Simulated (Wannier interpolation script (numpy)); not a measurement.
# Spin Hall conductivity of Ta

Ta (space group Im3̄m, No. 229), a = 3.303 Å. The run is a PBE calculation with spin–orbit coupling in Quantum ESPRESSO; Wannier functions (5 × 5 × 5 k-points) carry it to the 135 × 135 × 135 points of the sum, with Fermi occupations at 100 K. σ^z_xy is the flow along x of spin along z, driven by a field along y. Values are in (ħ/e) S/cm and double in the other common unit, ħ/2e. In this cubic crystal one number holds for every such set of perpendicular axes, up to the sign.

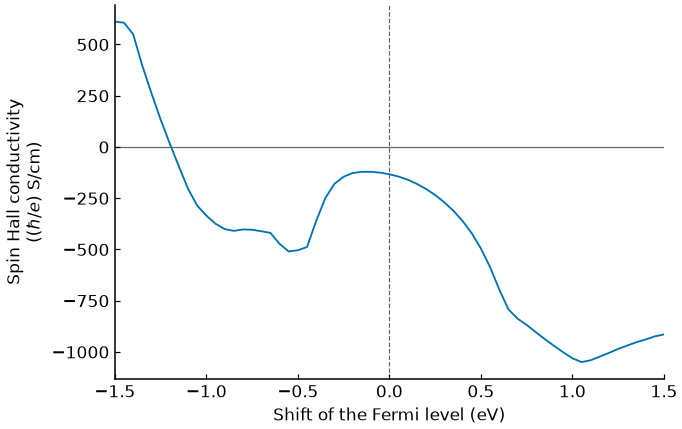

At the Fermi level the spin Hall conductivity is −133 (ħ/e) S/cm. Within 0.1 eV to either side it lies between −160 and −121 (ħ/e) S/cm. The curve crosses zero at about −1.20 eV. The curve lies farthest from zero at +1.05 eV, with −1050 (ħ/e) S/cm. Other potentials or Wannier functions can move such values by a tenth or more. Small kinks in the curve can come from the finite mesh. Across the transition series the intrinsic value tends to be negative up to about half filling of the d shell and positive beyond. Ta, with 5 valence electrons, follows that rule. The bands are held fixed while the Fermi level moves. The sum holds the intrinsic contribution only, without scattering.

Wall times in the study that this comes from, which may hold more runs than are used here (PBE, spin-orbit, Ta, 1 atom, cutoff 598.7 eV), on shared hosts:

| program | run | k-mesh | hardware | wall time |
| --- | --- | --- | --- | --- |
| Quantum ESPRESSO's pw.x | SCF | 7×7×7 | 4 MPI ranks of Intel Xeon at 2.70GHz | 4.7 s |
| Quantum ESPRESSO's pw.x | states at fixed density | 5×5×5 | 4 MPI ranks of Intel Xeon at 2.70GHz | 32 s |
| Wannier interpolation script | sums over meshes up to 135×135×135 | 5×5×5 | 4 threads of Intel Xeon at 2.70GHz | 53 s |

Each time is that of one step. Some steps read the files of earlier runs, which need not all be listed here.
